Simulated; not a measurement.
**B₂H₂ (triplet): correlated methods under varied settings at scale of all distances = 1.323**

Aim: run B₂H₂ (triplet) at one geometry under a spread of methods and options, and see what each costs and gives.

The runs use an electronic-structure code, Gaussian basis; the settings change from run to run.

11 further runs of the same task are left out: 2 for a mislabelled method, 5 that didn't finish, 4 set aside as unsound or not needed.

## (1) What is computed

The geometry derives from a PBE0/def2-TZVP stationary point (not a proven minimum). All distances are scaled together.

4 atoms, charge 0, spin multiplicity 3.

Atoms are counted from 1 here; the program's logs count them from 0.

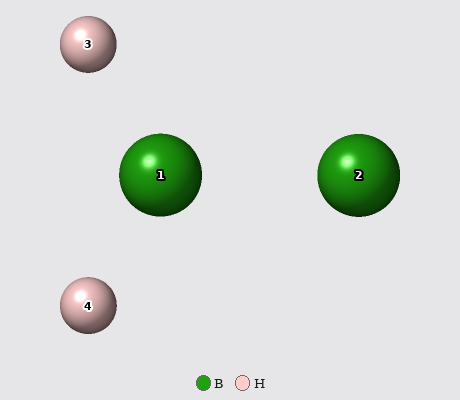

The structure; boron green, hydrogen pink; atoms are numbered from 1 in the order of the file.

## (2) HF/6-31G

in.yaml reads:

```yaml
crystal:
  periodic: [false, false, false]
  atoms:
    - {symbol: B, position_ang: [0.000000, 0.000000, 0.893856]}
    - {symbol: B, position_ang: [0.000000, 0.000000, -1.203208]}
    - {symbol: H, position_ang: [0.000000, 1.386329, 1.659029]}
    - {symbol: H, position_ang: [0.000000, -1.386329, 1.659029]}
basis:
  gaussian: {orbitals: 6-31G}
magnetization: {spin_polarized: false, initial_magnetization: 2}
hamiltonian: {xc: hf}
accuracy: high
output: {orbitals: {seedname: orbitals}}
```

Run with:

```console
> dft run in.yaml --threads 1 --pin off --events-out ev --progress --plain --max-ram 2393MiB
```

Output:

```text
Functional definition: HF
  name "HF"
  cite "Fock, Z. Phys. 61, 126 (1930) doi:10.1007/BF01340294"
  parent pbe
  exchange = exact_x
  correlation = 0
534 factors; integrals over basis functions are off by at most 3.4e-9 eV
mean field evaluation 1: about -1365.1121 eV, gradient 9.0e0 eV
mean field evaluation 2: about -1365.1113 eV, gradient 9.0e0 eV
mean field evaluation 4: about -1366.4050 eV, gradient 2.3e0 eV
mean field evaluation 8: about -1366.9222 eV, gradient 3.4e-1 eV
mean field evaluation 16: about -1366.9247 eV, gradient 2.1e-8 eV
mean field evaluation 32: about -1366.4640 eV, gradient 2.2e0 eV
mean field evaluation 64: about -1351.4453 eV, gradient 8.5e0 eV
mean field -1366.92469882 eV, -50.2335561467 hartree, gradient 2.1e-8 eV, S^2 2.000000; 2 other end points of the search recorded, 0 dependent functions left out
reference -1366.92469882 eV, -50.2335561467 hartree; 7, 5 occupied and 15, 17 virtual orbitals, 534 factors
Total energy: -1366.92469882 eV, -50.2335561467 hartree
```

It took 0.15 s on 1 thread of Arm Neoverse V2, shared host.

## (3) CCSD on UHF/6-31G

Edit in.yaml of step 2 so:

```diff
@@ -8,6 +8,6 @@
 basis:
-  gaussian: {orbitals: 6-31G}
-magnetization: {spin_polarized: false, initial_magnetization: 2}
-hamiltonian: {xc: hf}
+  gaussian: {orbitals: 6-31G, fitting: {mean_field: def2-universal-jkfit}}
+magnetization: {spin_polarized: true, initial_magnetization: 2}
+correlation: {method: ccsd, electrons: outside_noble_gas}
 accuracy: high
-output: {orbitals: {seedname: orbitals}}
+scf: {lower_state_search: off}
```

The command is unchanged.

Output:

```text
Functional definition: HF
  name "HF"
  cite "Fock, Z. Phys. 61, 126 (1930) doi:10.1007/BF01340294"
  parent pbe
  exchange = exact_x
  correlation = 0
these checks for a lower state are left out or cut short: stability, starts, cluster_reference, orbital_swaps, neighbouring_geometries, increment
186 factors; integrals over basis functions are off by at most 1.2e-1 eV
mean field evaluation 1: about -1364.9988 eV, gradient 8.4e0 eV
mean field evaluation 2: about -1366.1744 eV, gradient 4.0e0 eV
mean field evaluation 4: about -1366.6657 eV, gradient 1.5e0 eV
mean field evaluation 8: about -1366.9728 eV, gradient 1.3e-1 eV
mean field -1366.97411197 eV, -50.2353720467 hartree, gradient 2.0e-8 eV, S^2 2.011656; 0 other end points of the search recorded, 0 dependent functions left out
2 core orbitals not correlated: weight in the atoms' cores, before any rotation towards them, 1.000 or more for the frozen orbitals, at most 0.000 for the correlated occupied ones
reference -1366.97411197 eV, -50.2353720467 hartree; 5, 3 occupied and 15, 17 virtual orbitals, 186 factors
second order -2.27863128 eV of doubles, -0.00000000 eV of singles
cycle   1  -2.82931524 eV  change   -5.5e-1 eV  update   9.0e-2
cycle   2  -3.21010546 eV  change   -3.8e-1 eV  update   4.8e-2
cycle   3  -3.28767650 eV  change   -7.8e-2 eV  update   2.6e-2
cycle   4  -3.31659799 eV  change   -2.9e-2 eV  update   1.7e-2
cycle   5  -3.33206397 eV  change   -1.5e-2 eV  update   7.9e-3
cycle   6  -3.33160967 eV  change    4.5e-4 eV  update   2.2e-3
cycle   7  -3.33156625 eV  change    4.3e-5 eV  update   8.6e-4
cycle   8  -3.33253340 eV  change   -9.7e-4 eV  update   3.3e-4
cycle   9  -3.33190127 eV  change    6.3e-4 eV  update   1.3e-4
cycle  10  -3.33207857 eV  change   -1.8e-4 eV  update   5.3e-5
cycle  11  -3.33207187 eV  change    6.7e-6 eV  update   2.0e-5
cycle  12  -3.33207655 eV  change   -4.7e-6 eV  update   7.7e-6
cycle  13  -3.33206897 eV  change    7.6e-6 eV  update   3.4e-6
cycle  14  -3.33206663 eV  change    2.3e-6 eV  update   1.3e-6
cycle  15  -3.33206707 eV  change   -4.4e-7 eV  update   5.9e-7
cycle  16  -3.33206699 eV  change    8.2e-8 eV  update   2.3e-7
cycle  17  -3.33206695 eV  change    3.7e-8 eV  update   1.1e-7
cycle  18  -3.33206698 eV  change   -3.4e-8 eV  update   6.1e-8
cycle  19  -3.33206698 eV  change    5.7e-9 eV  update   3.9e-8
cycle  20  -3.33206698 eV  change  -6.6e-11 eV  update   5.9e-8
cycle  21  -3.33206698 eV  change   -7.8e-9 eV  update   2.6e-8
cycle  22  -3.33206698 eV  change    5.4e-9 eV  update   9.2e-9
cycle  23  -3.33206697 eV  change    4.1e-9 eV  update   3.6e-9
cycle  24  -3.33206697 eV  change    1.0e-9 eV  update   1.5e-9
cycle  25  -3.33206697 eV  change  -5.5e-10 eV  update  6.2e-10
cycle  26  -3.33206697 eV  change  -7.1e-10 eV  update  2.9e-10
cycle  27  -3.33206698 eV  change  -2.1e-10 eV  update  1.2e-10
Total energy: -1370.30617895 eV, -50.3578232495 hartree
Checks for a lower state left out: stability, starts, cluster_reference, orbital_swaps, neighbouring_geometries, increment
```

Wall time 0.24 s (1 thread of Arm Neoverse V2, shared host).

From the report: ⟨S²⟩ of the determinant 2.012 (pure triplet: 2.00); correlation -3.3321 eV; T1 0.055; largest double amplitude 0.11.

## (4) CCSD on ROHF/6-31G

in.yaml reads:

```yaml
crystal:
  periodic: [false, false, false]
  atoms:
    - {symbol: B, position_ang: [0.000000, 0.000000, 0.893856]}
    - {symbol: B, position_ang: [0.000000, 0.000000, -1.203208]}
    - {symbol: H, position_ang: [0.000000, 1.386329, 1.659029]}
    - {symbol: H, position_ang: [0.000000, -1.386329, 1.659029]}
basis:
  gaussian: {orbitals: 6-31G}
magnetization: {spin_polarized: false, initial_magnetization: 2}
correlation: {method: ccsd, electrons: valence, diis_vectors: 4}
accuracy: high
```

Same command.

Output:

```text
Functional definition: HF
  name "HF"
  cite "Fock, Z. Phys. 61, 126 (1930) doi:10.1007/BF01340294"
  parent pbe
  exchange = exact_x
  correlation = 0
534 factors; integrals over basis functions are off by at most 3.4e-9 eV
mean field evaluation 1: about -1365.1121 eV, gradient 9.0e0 eV
mean field evaluation 2: about -1365.1113 eV, gradient 9.0e0 eV
mean field evaluation 4: about -1366.4050 eV, gradient 2.3e0 eV
mean field evaluation 8: about -1366.9222 eV, gradient 3.4e-1 eV
mean field evaluation 16: about -1366.9247 eV, gradient 2.1e-8 eV
mean field evaluation 32: about -1366.5184 eV, gradient 2.2e-8 eV
mean field evaluation 64: about -1366.5178 eV, gradient 3.8e-1 eV
mean field evaluation 96: about -1363.8522 eV, gradient 7.6e-1 eV
mean field evaluation 128: about -1363.9429 eV, gradient 1.2e-1 eV
mean field evaluation 160: about -1362.8522 eV, gradient 3.5e-3 eV
mean field evaluation 192: about -1363.8153 eV, gradient 6.3e0 eV
mean field -1366.92469882 eV, -50.2335561467 hartree, gradient 2.1e-8 eV, S^2 2.000000; 7 other end points of the search recorded, 0 dependent functions left out
mean field evaluation 224: about -1366.9620 eV, gradient 3.7e-1 eV
determinant -1366.92469882 eV, -50.2335561467 hartree, with singles and doubles -1370.29994629 eV, -50.3575942035 hartree
determinant -1366.51844216 eV, -50.2186264898 hartree, with singles and doubles -1369.60555626 eV, -50.3320758407 hartree
determinant -1363.94397466 eV, -50.1240165545 hartree, with singles and doubles -1367.90476511 eV, -50.2695729187 hartree
2 core orbitals not correlated: weight in the atoms' cores, before any rotation towards them, 1.000 or more for the frozen orbitals, at most 0.000 for the correlated occupied ones
reference -1366.92469882 eV, -50.2335561467 hartree; 5, 3 occupied and 15, 17 virtual orbitals, 534 factors
second order -2.30035559 eV of doubles, -0.01999076 eV of singles
cycle   1  -3.37405758 eV  change    1.2e-3 eV  update   2.4e-3
cycle   2  -3.37338912 eV  change    6.7e-4 eV  update   1.5e-3
cycle   3  -3.37306968 eV  change    3.2e-4 eV  update   7.6e-4
cycle   4  -3.37331882 eV  change   -2.5e-4 eV  update   4.0e-4
cycle   5  -3.37393509 eV  change   -6.2e-4 eV  update   1.8e-4
cycle   6  -3.37429778 eV  change   -3.6e-4 eV  update   9.4e-5
cycle   7  -3.37440460 eV  change   -1.1e-4 eV  update   3.9e-5
cycle   8  -3.37442098 eV  change   -1.6e-5 eV  update   1.8e-5
cycle   9  -3.37441780 eV  change    3.2e-6 eV  update   5.8e-6
cycle  10  -3.37442049 eV  change   -2.7e-6 eV  update   2.8e-6
cycle  11  -3.37442233 eV  change   -1.8e-6 eV  update   1.4e-6
cycle  12  -3.37442441 eV  change   -2.1e-6 eV  update   6.3e-7
cycle  13  -3.37442459 eV  change   -1.8e-7 eV  update   2.4e-7
cycle  14  -3.37442467 eV  change   -7.4e-8 eV  update   1.1e-7
cycle  15  -3.37442472 eV  change   -5.1e-8 eV  update   5.9e-8
cycle  16  -3.37442475 eV  change   -2.9e-8 eV  update   3.9e-8
cycle  17  -3.37442442 eV  change    3.3e-7 eV  update   1.2e-7
cycle  18  -3.37442436 eV  change    6.1e-8 eV  update   5.4e-8
cycle  19  -3.37442434 eV  change    1.4e-8 eV  update   2.4e-8
cycle  20  -3.37442435 eV  change   -9.4e-9 eV  update   9.8e-9
cycle  21  -3.37442436 eV  change   -2.1e-9 eV  update   3.5e-9
cycle  22  -3.37442436 eV  change   5.2e-10 eV  update   1.6e-9
cycle  23  -3.37442435 eV  change   7.3e-10 eV  update  7.8e-10
cycle  24  -3.37442435 eV  change   5.2e-10 eV  update  3.9e-10
WARN: the results are in doubt because among natural orbitals full CI differs from the method by -0.086 eV
Total energy: -1370.29912317 eV, -50.3575639544 hartree
In doubt: among natural orbitals full CI differs from the method by -0.086 eV
```

Run time: 0.69 s. Hardware: 1 thread of Arm Neoverse V2, shared host.

From the report: correlation -3.3744 eV; T1 0.062; largest double amplitude 0.11. Mind the lines of doubt at the end of the log.

## (5) HF/cc-pVDZ

Edit in.yaml of step 4 so:

```diff
@@ -8,5 +8,5 @@
 basis:
-  gaussian: {orbitals: 6-31G}
+  gaussian: {orbitals: cc-pVDZ}
 magnetization: {spin_polarized: false, initial_magnetization: 2}
-correlation: {method: ccsd, electrons: valence, diis_vectors: 4}
-accuracy: high
+hamiltonian: {xc: hf}
+output: {forces: true, orbitals: {seedname: orbitals}}
```

The command is unchanged.

Output:

```text
Functional definition: HF
  name "HF"
  cite "Fock, Z. Phys. 61, 126 (1930) doi:10.1007/BF01340294"
  parent pbe
  exchange = exact_x
  correlation = 0
354 factors; integrals over basis functions are off by at most 1.3e-3 eV
mean field evaluation 1: about -1365.6441 eV, gradient 9.6e0 eV
mean field evaluation 2: about -1365.6445 eV, gradient 9.6e0 eV
mean field evaluation 4: about -1367.0872 eV, gradient 2.3e0 eV
mean field evaluation 8: about -1367.5437 eV, gradient 6.4e-1 eV
mean field evaluation 16: about -1331.1001 eV, gradient 4.6e1 eV
mean field evaluation 32: about -1367.3207 eV, gradient 1.8e0 eV
mean field evaluation 64: about -1347.7724 eV, gradient 1.1e1 eV
mean field -1367.54866841 eV, -50.2564866064 hartree, gradient 1.3e-5 eV, S^2 2.000000; 4 other end points of the search recorded, 0 dependent functions left out
the calculation of the forces begins
reference -1367.54866841 eV, -50.2564866064 hartree; 7, 5 occupied and 31, 33 virtual orbitals, 354 factors
Total energy: -1367.54866841 eV, -50.2564866064 hartree
Atom 0 at     0.000000     0.000000     0.893856 Å, force    -0.000000    -0.000000     0.146952 eV/Å
Atom 1 at     0.000000     0.000000    -1.203208 Å, force     0.000000    -0.000000     4.043979 eV/Å
Atom 2 at     0.000000     1.386329     1.659029 Å, force     0.000000    -3.852426    -2.095465 eV/Å
Atom 3 at     0.000000    -1.386329     1.659029 Å, force    -0.000000     3.852426    -2.095465 eV/Å
Dipole moment:    -0.000000    -0.000000    -0.020076 e Å
```

It took 0.27 s on 1 thread of Arm Neoverse V2, shared host.

## (6) MRCISD+Q(relaxed)(6,6)/6-31G

Edit in.yaml of step 5 so:

```diff
@@ -8,5 +8,5 @@
 basis:
-  gaussian: {orbitals: cc-pVDZ}
+  gaussian: {orbitals: 6-31G, point_charges: [{charge: -0.50, position_ang: [2.787, 0.468, -0.998]}]}
 magnetization: {spin_polarized: false, initial_magnetization: 2}
-hamiltonian: {xc: hf}
-output: {forces: true, orbitals: {seedname: orbitals}}
+correlation: {method: fic_mrcisd_q_relaxed, electrons: valence, active_space: {window: {electrons: 6, orbitals: 6}}}
+accuracy: high
```

Same command.

Output:

```text
Functional definition: HF
  name "HF"
  cite "Fock, Z. Phys. 61, 126 (1930) doi:10.1007/BF01340294"
  parent pbe
  exchange = exact_x
  correlation = 0
534 factors; integrals over basis functions are off by at most 3.4e-9 eV
mean field evaluation 1: about -1365.0083 eV, gradient 9.7e0 eV
mean field evaluation 2: about -1365.0077 eV, gradient 9.7e0 eV
mean field evaluation 4: about -1366.4117 eV, gradient 2.3e0 eV
mean field evaluation 8: about -1366.8535 eV, gradient 1.1e0 eV
mean field evaluation 16: about -1366.9326 eV, gradient 5.6e-3 eV
mean field evaluation 32: about -1366.8689 eV, gradient 1.5e0 eV
mean field -1366.93258677 eV, -50.2338460235 hartree, gradient 1.4e-8 eV, S^2 2.000000; 4 other end points of the search recorded, 0 dependent functions left out
reference -1366.93258677 eV, -50.2338460235 hartree; 7, 5 occupied and 15, 17 virtual orbitals, 534 factors
state -1368.26067558 eV, -50.2826523873 hartree
contracted CI cycle   1: correlation -0.00000000 eV, -0.0000000000 hartree, residual 8.04e0 eV
contracted CI cycle   2: correlation -1.75354242 eV, -0.0644414953 hartree, residual 2.21e0 eV
contracted CI cycle   3: correlation -1.93416008 eV, -0.0710790719 hartree, residual 1.17e0 eV
contracted CI cycle   4: correlation -1.99072519 eV, -0.0731578013 hartree, residual 8.18e-1 eV
contracted CI cycle   5: correlation -2.01639048 eV, -0.0741009836 hartree, residual 5.37e-1 eV
contracted CI cycle   6: correlation -2.02629825 eV, -0.0744650874 hartree, residual 2.74e-1 eV
contracted CI cycle   7: correlation -2.02856436 eV, -0.0745483651 hartree, residual 1.17e-1 eV
contracted CI cycle   8: correlation -2.02904686 eV, -0.0745660969 hartree, residual 7.34e-2 eV
contracted CI cycle   9: correlation -2.02927126 eV, -0.0745743432 hartree, residual 5.50e-2 eV
contracted CI cycle  10: correlation -2.02942178 eV, -0.0745798747 hartree, residual 4.31e-2 eV
contracted CI cycle  11: correlation -2.02948556 eV, -0.0745822187 hartree, residual 2.64e-2 eV
contracted CI cycle  12: correlation -2.02950590 eV, -0.0745829661 hartree, residual 1.31e-2 eV
contracted CI cycle  13: correlation -2.02951162 eV, -0.0745831762 hartree, residual 6.33e-3 eV
contracted CI cycle  14: correlation -2.02951286 eV, -0.0745832219 hartree, residual 3.56e-3 eV
contracted CI cycle  15: correlation -2.02951321 eV, -0.0745832350 hartree, residual 1.75e-3 eV
contracted CI cycle  16: correlation -2.02951330 eV, -0.0745832383 hartree, residual 8.64e-4 eV
contracted CI cycle  17: correlation -2.02951332 eV, -0.0745832390 hartree, residual 3.80e-4 eV
contracted CI cycle  18: correlation -2.02951333 eV, -0.0745832392 hartree, residual 1.60e-4 eV
contracted CI cycle  19: correlation -2.02951333 eV, -0.0745832392 hartree, residual 8.17e-5 eV
contracted CI cycle  20: correlation -2.02951333 eV, -0.0745832392 hartree, residual 4.26e-5 eV
contracted CI cycle  21: correlation -2.02951333 eV, -0.0745832392 hartree, residual 2.33e-5 eV
contracted CI cycle  22: correlation -2.02951333 eV, -0.0745832392 hartree, residual 1.28e-5 eV
contracted CI cycle  23: correlation -2.02951333 eV, -0.0745832392 hartree, residual 6.27e-6 eV
contracted CI cycle  24: correlation -2.02951333 eV, -0.0745832392 hartree, residual 3.05e-6 eV
contracted CI cycle  25: correlation -2.02951333 eV, -0.0745832392 hartree, residual 1.51e-6 eV
contracted CI cycle  26: correlation -2.02951333 eV, -0.0745832392 hartree, residual 8.60e-7 eV
state -1368.26067558 eV, -50.2826523873 hartree; corrected -1370.55870828 eV, -50.3671035311 hartree
state -1368.03036873 eV, -50.2741887667 hartree
contracted CI cycle   1: correlation 0.00000000 eV, 0.0000000000 hartree, residual 9.20e0 eV
contracted CI cycle   2: correlation -2.09753257 eV, -0.0770829002 hartree, residual 2.55e0 eV
contracted CI cycle   3: correlation -2.29244967 eV, -0.0842459713 hartree, residual 1.13e0 eV
contracted CI cycle   4: correlation -2.32617754 eV, -0.0854854477 hartree, residual 5.63e-1 eV
contracted CI cycle   5: correlation -2.33525506 eV, -0.0858190407 hartree, residual 3.00e-1 eV
contracted CI cycle   6: correlation -2.33834089 eV, -0.0859324428 hartree, residual 1.58e-1 eV
contracted CI cycle   7: correlation -2.33906212 eV, -0.0859589474 hartree, residual 7.31e-2 eV
contracted CI cycle   8: correlation -2.33922182 eV, -0.0859648165 hartree, residual 3.37e-2 eV
contracted CI cycle   9: correlation -2.33925600 eV, -0.0859660723 hartree, residual 1.58e-2 eV
contracted CI cycle  10: correlation -2.33926382 eV, -0.0859663597 hartree, residual 6.97e-3 eV
contracted CI cycle  11: correlation -2.33926544 eV, -0.0859664194 hartree, residual 3.75e-3 eV
contracted CI cycle  12: correlation -2.33926593 eV, -0.0859664372 hartree, residual 2.40e-3 eV
contracted CI cycle  13: correlation -2.33926614 eV, -0.0859664451 hartree, residual 1.63e-3 eV
contracted CI cycle  14: correlation -2.33926624 eV, -0.0859664488 hartree, residual 9.61e-4 eV
contracted CI cycle  15: correlation -2.33926628 eV, -0.0859664501 hartree, residual 4.98e-4 eV
contracted CI cycle  16: correlation -2.33926629 eV, -0.0859664504 hartree, residual 2.40e-4 eV
contracted CI cycle  17: correlation -2.33926629 eV, -0.0859664504 hartree, residual 1.03e-4 eV
contracted CI cycle  18: correlation -2.33926629 eV, -0.0859664504 hartree, residual 4.85e-5 eV
contracted CI cycle  19: correlation -2.33926629 eV, -0.0859664504 hartree, residual 2.43e-5 eV
contracted CI cycle  20: correlation -2.33926629 eV, -0.0859664504 hartree, residual 1.11e-5 eV
contracted CI cycle  21: correlation -2.33926629 eV, -0.0859664504 hartree, residual 4.74e-6 eV
state -1368.03036873 eV, -50.2741887667 hartree; corrected -1370.56526222 eV, -50.3673443840 hartree
state -1368.03036873 eV, -50.2741887667 hartree; corrected -1370.56526222 eV, -50.3673443840 hartree
the orbitals are reached from a further start. From the first start the search ends at -1368.26067402 eV, -50.2826523298 hartree
WARN: the results are in doubt because another end's mean lies 0.230 eV lower, and its corrected mean 0.007 eV higher
Total energy: -1370.56526222 eV, -50.3673443840 hartree
In doubt: another end's mean lies 0.230 eV lower, and its corrected mean 0.007 eV higher
```

Run time: 1.8 s. Hardware: 1 thread of Arm Neoverse V2, shared host.

From the report: 400 determinants; active occupations 1.99, 1.94, 1.01, 0.97, 0.05, 0.04. The program marks this result as in doubt; its last lines say why.

[end of part 1 of 2]
